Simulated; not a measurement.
# The substitutional impurity Zr_Si in Si3N4 (P6_3/m) at charge −1, part 2 of 2

One charge state (−1) of a substitutional impurity in Si3N4 (P6_3/m), run in a cell of 126 host atoms with 1 Si taken out and 1 Zr put in.

Plane-wave PAW DFT, PBEsol; relaxation and single points of a defect supercell at fixed charge in a uniform background.

So far: The structure; Geometry, PBEsol.

### 2. Geometry, PBEsol (continued)

Level of this step: plane-wave PAW DFT, PBEsol; relaxation of all atoms of a defect supercell at fixed charge in a uniform background; PAW set soft_1.

Step by step:

| step | energy less that of the first step (eV) | largest force component (eV/Å) |
| --- | --- | --- |
| 1 | 0.0000 | 10.9578 |
| 2 | -8.1305 | 3.9852 |
| 3 | -10.7071 | 0.9083 |
| 4 | -10.6485 | 1.7241 |
| 5 | -10.9263 | 0.2979 |
| 6 | -10.9508 | 0.1666 |
| 7 | -10.9577 | 0.0704 |
| 8 | -10.9584 | 0.0180 |
| 9 | -10.9584 | 0.0181 |

Relaxation step 4 was tried and not accepted.

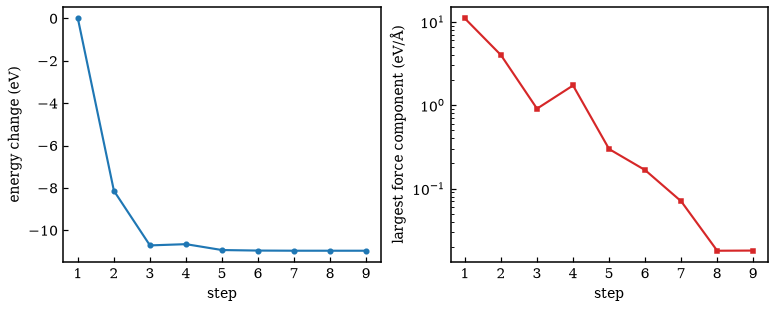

Energy and largest force along the relaxation.

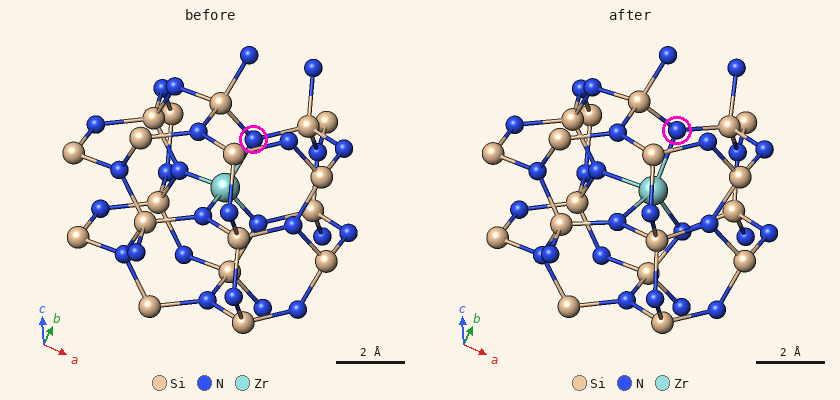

Before and after: the atoms that start within 5 Å of the centre. N113, which moves most, is ringed if it is among them.

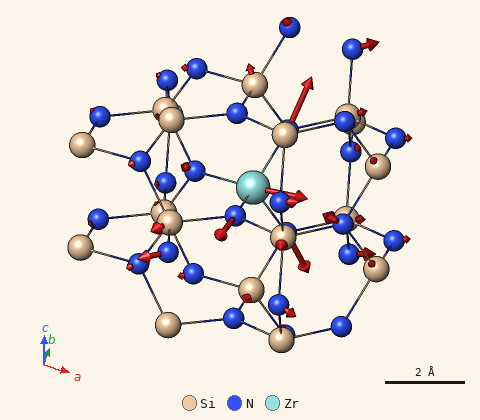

Displacements in the relaxation from the typed sites near the centre, exaggerated, the mean shift taken out; the longest in the cell stands for 0.34 Å.

The atoms that moved most (Å, from the sites as typed, ahead of the random displacement, the mean shift of all atoms taken out):

| atom | dx | dy | dz | length |
| --- | --- | --- | --- | --- |
| N113 | -0.031 | 0.155 | 0.301 | 0.340 |
| N71 | -0.032 | 0.155 | -0.300 | 0.339 |
| N62 | 0.252 | -0.215 | 0.000 | 0.332 |
| Zr44 | 0.225 | 0.214 | 0.000 | 0.311 |
| N76 | 0.018 | -0.178 | 0.000 | 0.179 |
| N83 | -0.141 | -0.051 | 0.000 | 0.150 |
| N119 | 0.007 | 0.135 | 0.019 | 0.137 |
| N35 | 0.007 | 0.135 | -0.018 | 0.136 |

The largest force component ends at 0.0181 eV/Å, within the tolerance of 0.02 eV/Å. The energy fell by 10.96 eV, counted from the randomly displaced start.

Neighbours of Zr44 at the end:

| atom | distance (Å) |
| --- | --- |
| N71 | 1.991 |
| N113 | 1.991 |
| N62 | 2.041 |
| N67 | 2.124 |
| N83 | 2.650 |
| Si56 | 2.921 |
| Si47 | 2.964 |
| Si89 | 2.965 |
| Si86 | 2.997 |
| Si2 | 2.997 |

### 3. Single point on the relaxed structure

Defect states can disperse in a cell of this size, so the energy is taken again at a 2×2×2 shifted mesh, on the relaxed structure. This run also reports how far each state near the gap is spread, and the spin density at the nuclei.

The sampling is now a 2×2×2 shifted mesh.

Contents of qm1_M1.point/input.yaml:

```yaml
crystal:
  checkpoint: "../qm1_M1.relax.run"
  host: checkpoint
total_charge: -1
basis:
  ecutwfc: 420
  xc_grid: 2
hamiltonian:
  xc: pbesol
  pseudopotentials: { kind: paw, paw: { folder: soft_1 }, xc_functional: pbe }
kpoints:
  mp_grid: { grid: [2, 2, 2], shift: [0.5, 0.5, 0.5] }
magnetization:
  spin_polarized: true
  initial_magnetization: 1
  spin_locking: { lock_magnetization: hard }
scf:
  occupations: { method: fermi_dirac, width: 0.01 }
  max_iter: 60
output:
  forces: true
  eigenvalues: true
  charged_corrections:
    epsilon: [4.29, 4.29, 4.37]
    static_epsilon: [8.29, 8.29, 8.25]
    defect_position: [0.352834, 0.473222, 0.583333]
  eigenstates: { localisation: true }
  populations: true
  efg: {}
  band_densities: [{ bands: [v1, v1] }, { bands: [c1, c1] }]
  write_density: true
  write_potential: true
  volumetric_format: npy
checkpoint:
  read: "../qm1_M1.relax.run"
  write: "../qm1_M1.point.run"
  compress: false
  write_wavefunctions: false
  write_every: 100000
```

Run with:

```
$ dft run input.yaml --threads 4 --pin off --max-ram 15073MiB --backend cpu --events-out ev --progress --plain --runs-dir out
```

Numbers of over 12 decimals in the logs are rounded to 6 here.

What it wrote:

```text
[...]
crystal.checkpoint: the structure is that of <dir>, a `relax` run, at its step 9: its result, under pbesol at a charge of -1 e; 126 atoms read, 0 with a starting moment; crystal.structure_sha256 for this input is
Zr: output.efg is read without spin–orbit coupling, which moves field gradients at and beside such atoms by some per cent and up to a factor of two; PAW files take it under magnetization.noncollinear and magnetization.spin_orbit
[...]
Crystal: 126 atoms, lattice volume = 1318.628 Å³
Basis set: ecut = 420 eV, 25805 PW (Γ), exchange–correlation on 180×180×120 points (8 copies of the dense FFT grid, shifted against one another)
Bands: 419, of which v1, the nominal top of the filled ones, is band 293 counted from 1 (292 counted from 0)
Symmetry: 1 space group operations
[...]
k-points: 4 of 8 (time reversal used)
[...]
Starting moments: Σ|m| = 1 μB on 126 of 126 sites; this step starts from the density that it was given
[...]
SCF iter   5: F=-64458.768504 eV  HF=-64458.768504 eV  |F-HF|=1.83e-9  |Δ(HF+E_count)|=   3.08e-8  Δρ=3.23e-7 (↑3.23e-7 ↓3.08e-7)  dr2=6.66e-9  dr2_m=7.57e-11  M=1.000 μB ∫|m|=1.066 μB  ethr=7.51e-12  ⟨swp⟩=7.5  Hψ=16731  notcnv=0
SCF 1 converged in 5 iterations: F = -64458.768504 eV  dr2 = 6.66e-9
[...]
SCF converged after 5 iterations
Magnetization: 1.0000 μB (293.0000 up, 292.0000 down)
Absolute magnetization: 1.0679 μB (∫|ρ↑−ρ↓|, with the PAW one-centre terms)
[...]
Per-site moments (μB) at R_I (Å): [(0.000187458, 0.711551), (0.00541007, 0.682454), (7.61053107728382e-5, 0.709697), [... 123 left out ...]
Free energy (F): -64458.768504 eV
[...]
Internal energy: -64458.768504 eV  (E = F + TS)
E sigma→0 (E₀):  -64458.768504 eV
Fermi energy:    11.926703 (↑ 11.933406, ↓ 10.226711) eV
[...]
--- Forces (eV/Å), atoms counted from 1 ---
  atom   1  Si    -0.00014351     0.00058789     0.00033791
  atom   2  Si     0.00391853    -0.00302121    -0.00472110
  [... 41 atoms left out ...]
  atom  44  Zr    -0.01543246    -0.00192744     0.00236216
  [... 4 atoms left out ...]
  atom  49  Si     0.00807075     0.00450044     0.00205572
  [... 12 atoms left out ...]
  atom  62  N     -0.00381106    -0.00495197     0.00049526
  [... 4 atoms left out ...]
  atom  67  N     -0.00215537    -0.00240724     0.00012038
  [... 3 atoms left out ...]
  atom  71  N      0.00088007    -0.00726751     0.00717846
  [... 11 atoms left out ...]
  atom  83  N      0.01834979     0.00328660     0.00185949
  [... 2 atoms left out ...]
  atom  86  Si     0.00646996    -0.00267289     0.00268026
  [... 4 atoms left out ...]
  atom  91  Si     0.01044239     0.00320173    -0.00329148
  [... 21 atoms left out ...]
  atom 113  N      0.00014267    -0.01223263    -0.01111942
  [... 13 atoms left out ...]
  max |Σ_I F_I| component: 3.10e-5 eV/Å
--- PAW observables at the nuclei: V_zz in 10²¹ V/m², potentials from the cell's mean, atoms counted from 1 ---
  [... 2 lines on atoms farther from the defect left out ...]
  atom   2  Si V_zz =    +1.946515   η = 0.8330   by run symmetry: allowed
            electrostatic potential = -1360.658193 V   contact ρ = 12820.676480 e/Å³   contact ρ_s (e/Å³): all electrons +0.437424, valence +0.444485
  [... 82 lines on atoms farther from the defect left out ...]
  atom  44  Zr V_zz =   +10.180771   η = 0.1880   by run symmetry: allowed
[...]
atom  49  Si V_zz =    -2.088706   η = 0.6128   by run symmetry: allowed
[...]
atom  62  N  V_zz =    +3.182497   η = 0.0399   by run symmetry: allowed
[...]
atom  67  N  V_zz =    +3.213018   η = 0.7349   by run symmetry: allowed
[...]
atom  71  N  V_zz =    +3.107578   η = 0.7496   by run symmetry: allowed
[...]
atom  83  N  V_zz =    -3.761741   η = 0.0064   by run symmetry: allowed
[...]
atom  86  Si V_zz =    +1.946243   η = 0.8318   by run symmetry: allowed
[...]
atom  91  Si V_zz =    -2.085023   η = 0.6130   by run symmetry: allowed
[...]
atom 113  N  V_zz =    +3.105986   η = 0.7503   by run symmetry: allowed
[...]
F Makov-Payne    = n/a  (the rows are of the electrons' constant alone; dft place-levels tells what screens the charge)
[...]
--- Band table (eV; the first three rows and the last of 8) ---
[...]
[... further k-points left out ...]
--- Löwdin populations: 126 sites ---
  site symbol       q [e]    m [muB]
     0     Si      2.6483     0.0006
     1     Si      2.6708     0.0171
  [... 41 atoms left out ...]
    43     Zr     11.0339     0.5585
  [... 4 atoms left out ...]
    48     Si      2.6615     0.0040
  [... 12 atoms left out ...]
    61      N      5.8873     0.0035
  [... 4 atoms left out ...]
    66      N      5.8944     0.0152
  [... 3 atoms left out ...]
    70      N      5.8534     0.0034
  [... 11 atoms left out ...]
    82      N      5.8764    -0.0030
  [... 2 atoms left out ...]
    85     Si      2.6708     0.0171
  [... 4 atoms left out ...]
    90     Si      2.6615     0.0040
  [... 21 atoms left out ...]
   112      N      5.8535     0.0034
  [... 13 atoms left out ...]
  spilling = 0.013992 (of n_electrons = 585.000000)
--- Band densities, each state counted as filled ---
  window                                       electrons  max residual (eV)  cut levels
  bands: [v1, v1]                    1.000000 + 1.000000             3.0e-4           0
  bands: [c1, c1]                    1.000000 + 1.000000             2.5e-4           0
```

Elapsed: 8.3 min, on 4 threads of Intel Xeon Platinum 8259CL at 2.50GHz (Skylake/Cascade Lake), shared host; peak memory 10 GiB; 32 min of CPU time.

Reading the cycles: dr2 is the Hartree energy of the density residual (eV), the measure of convergence; HF is the Harris–Foulkes estimate of the energy, which meets the free energy F at convergence.

Under PBEsol at a 2×2×2 shifted mesh the largest force component on this structure is 0.02 eV/Å.

States next to the filling edge at the first k-point, on the run's own zero (eigenstates.tsv). The participation number counts the atoms that a state is spread over, of 126; bands count from 0.

| spin | band | energy (eV) | occupation | participation | largest share on | share |
| --- | --- | --- | --- | --- | --- | --- |
| down | 286 | 7.768 | 1.00 | 44.8 | N66 | 0.06 |
| down | 287 | 7.837 | 1.00 | 49.9 | N23 | 0.06 |
| down | 288 | 7.897 | 1.00 | 31.7 | N64 | 0.09 |
| down | 289 | 7.956 | 1.00 | 41.4 | N108 | 0.06 |
| down | 290 | 8.035 | 1.00 | 45.5 | N62 | 0.06 |
| down | 291 | 8.102 | 1.00 | 14.3 | N62 | 0.20 |
| down | 292 | 12.297 | 0.00 | 9.0 | Zr44 | 0.31 |
| down | 293 | 12.420 | 0.00 | 8.7 | Zr44 | 0.31 |
| down | 294 | 12.677 | 0.00 | 47.6 | Zr44 | 0.10 |
| down | 295 | 12.817 | 0.00 | 96.1 | Zr44 | 0.04 |
| down | 296 | 12.936 | 0.00 | 86.1 | Zr44 | 0.06 |
| up | 287 | 7.832 | 1.00 | 50.1 | N23 | 0.06 |
| up | 288 | 7.892 | 1.00 | 31.1 | N64 | 0.09 |
| up | 289 | 7.950 | 1.00 | 41.8 | N108 | 0.06 |
| up | 290 | 8.028 | 1.00 | 46.9 | N62 | 0.06 |
| up | 291 | 8.096 | 1.00 | 14.2 | N62 | 0.20 |
| up | 292 | 11.558 | 1.00 | 6.3 | Zr44 | 0.37 |
| up | 293 | 12.307 | 0.00 | 7.5 | Zr44 | 0.34 |
| up | 294 | 12.633 | 0.00 | 35.7 | Zr44 | 0.12 |
| up | 295 | 12.797 | 0.00 | 99.1 | Zr44 | 0.03 |
| up | 296 | 12.910 | 0.00 | 90.3 | Zr44 | 0.05 |
| up | 297 | 12.983 | 0.00 | 91.7 | Zr44 | 0.04 |

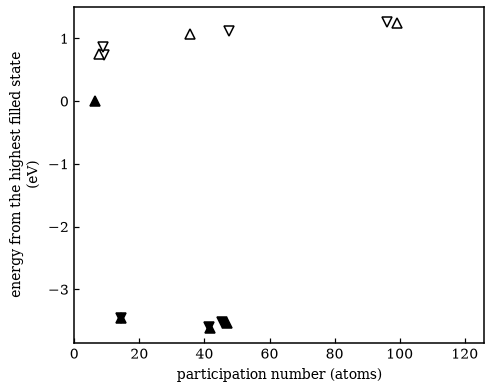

States next to the filling edge at the first k-point: energy against spread. Filled marks are occupied, open marks empty; triangles up and down are the spins.

Under PBEsol at the first k-point of a 2×2×2 shifted mesh, the highest filled state is spin up, spread over 6 of 126 atoms, and the lowest empty one, 0.74 eV above it, is spin down, spread over 9 of 126 atoms.

Valence electrons by atom (Löwdin), nearest atoms first, with the excess over far atoms of the same element, which can also hold differences between inequivalent host sites (the log counts sites from 0):

| atom | distance from the centre (Å) | electrons | excess |
| --- | --- | --- | --- |
| Zr44 | 0.31 | 11.034 | - |
| N67 | 1.81 | 5.894 | -0.015 |
| N62 | 2.07 | 5.887 | -0.022 |
| N71 | 2.07 | 5.853 | -0.056 |
| N113 | 2.08 | 5.854 | -0.056 |
| N83 | 2.95 | 5.876 | -0.033 |
| Si2 | 2.98 | 2.671 | 0.023 |
| Si86 | 2.98 | 2.671 | 0.023 |

The largest moments in the atoms' spheres: Zr44 0.18, N77 0.02, Si47 0.01, Si89 0.01, N67 0.01, Si53 0.01 μB.

Contact couplings A = (2/3) μ0 ge μB gN μN ρs / (2S h), for each element's most abundant magnetic isotope:

| atom | isotope | distance from the centre (Å) | contact spin density (e/Å³) | A (MHz) |
| --- | --- | --- | --- | --- |
| Si2 | 29Si | 2.98 | 0.437 | -57.6 |
| Si86 | 29Si | 2.98 | 0.437 | -57.5 |
| Si53 | 29Si | 4.69 | 0.422 | -55.6 |
| Zr44 | 91Zr | 0.31 | -0.546 | 33.7 |
| Si52 | 29Si | 3.13 | 0.206 | -27.1 |
| Si56 | 29Si | 3.11 | 0.203 | -26.7 |
| N77 | 14N | 3.35 | 0.426 | 20.4 |
| Si59 | 29Si | 3.84 | 0.0561 | -7.4 |
| Si101 | 29Si | 3.84 | 0.0560 | -7.4 |
| Si45 | 29Si | 7.62 | 0.0542 | -7.1 |

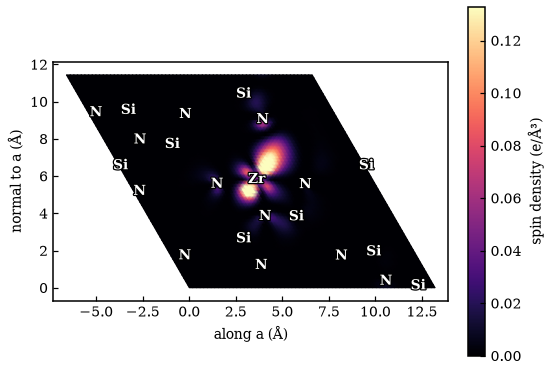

Spin density in the ab plane at fractional z = 0.583, through the centre, with atoms of Si and Zr and N within 0.45 Å of it.

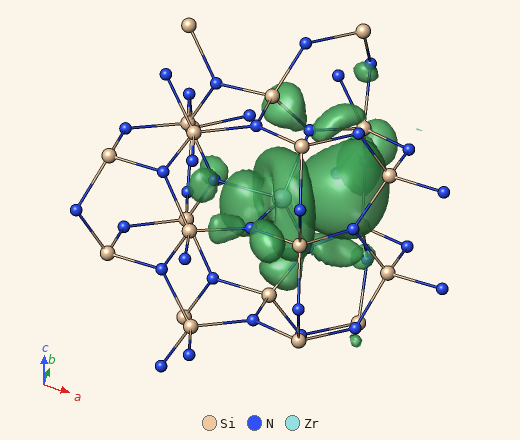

Surface of spin density = 0.0073 e/Å³, which holds about 70 % of the integral of its size. Atoms within 5.5 Å of the centre are drawn.

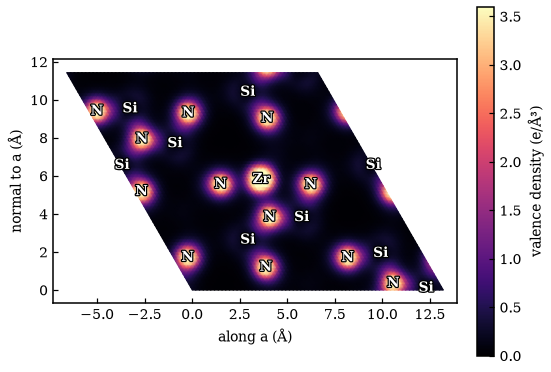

Valence density in the ab plane at fractional z = 0.583, through the centre, with atoms of Si and Zr and N within 0.45 Å of it. It is the smooth field of the valence electrons, not physical close to the nuclei.

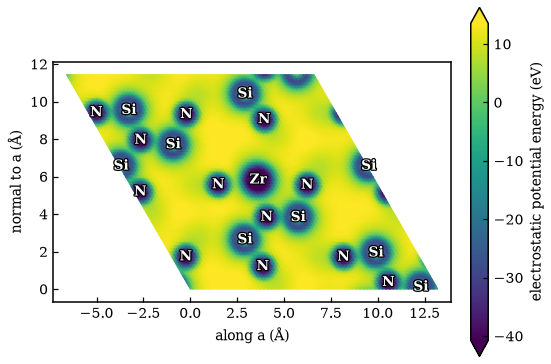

Electrostatic potential energy in the ab plane at fractional z = 0.583, through the centre, with atoms of Si and Zr and N within 0.45 Å of it. With pseudopotentials it is smooth inside the atoms' cores, unlike the true potential.

From the caveats of place-levels on the PBEsol run of this state at a 2×2×2 shifted mesh, each cut to its opening words:

- charge −1 (1 μB): flagged: stability check not made

### 4. Outcome

* charge: −1
* total moment: 1.00 μB, locked in the input
* energy gained in the first finished relaxation of this state as set up: 10.96 eV, from the randomly displaced start
* largest displacement from the ideal sites: 0.34 Å
* neighbours of Zr44: N 1.99, N 1.99, N 2.04, N 2.12, N 2.65, Si 2.92, Si 2.96, Si 2.96 Å
* correction by place-levels, image charge and alignment (PBEsol): 0.02 eV
* move of Zr44 off its site: 0.31 Å
* highest filled state at the first k-point: spin up, spread over 6 of 126 atoms
* lowest empty state at the first k-point: 0.74 eV above it, spin down, spread over 9 of 126 atoms
* largest contact hyperfine coupling: -58 MHz (29Si, Si2)

At charge −1 the cell relaxes by 10.96 eV from its start (a figure that depends in part on that start) in its first finished relaxation; after the last one (PBEsol) atoms stand up to 0.34 Å from the ideal sites; at the first k-point the highest filled state is spread over 6 of 126 atoms and the lowest empty one lies 0.74 eV above it. place-levels (PBEsol) holds charge −1 at 1 μB, and puts (0/−1) at 3.62 eV above the valence top, with a gap of 4.19 eV. The energy fell by 10.958 eV from the randomly displaced start; against the sites as typed, N113 ends farthest off, by 0.34 Å, once the mean shift is taken out. Against a neutral run at the same places, place-levels reads the difference in charge as narrow (1.40 Å where it is widest against the cell, wide from 1.98 Å); the carrier so read can be that of either run. Limits: the images are only 8.7 Å apart; PBEsol makes the gap too small and tends to spread out bound carriers.

[Logs are printed without paths, hosts, clocks, repeated set-up lines and the standing remarks that a program may print on its own settings, such as how far it seeks lower states.]

[Hosts, paths, dates, database ids (printed as entryN), source tags and the programs' standing remarks are cut or masked in the printed files.]

[A defect's name tells the site on which it was built; relaxed atoms can leave that site.]

[For some hosts the program warned that the k-mesh of the response run may be too coarse for force constants and the static dielectric constant; such warnings are not shown here.]
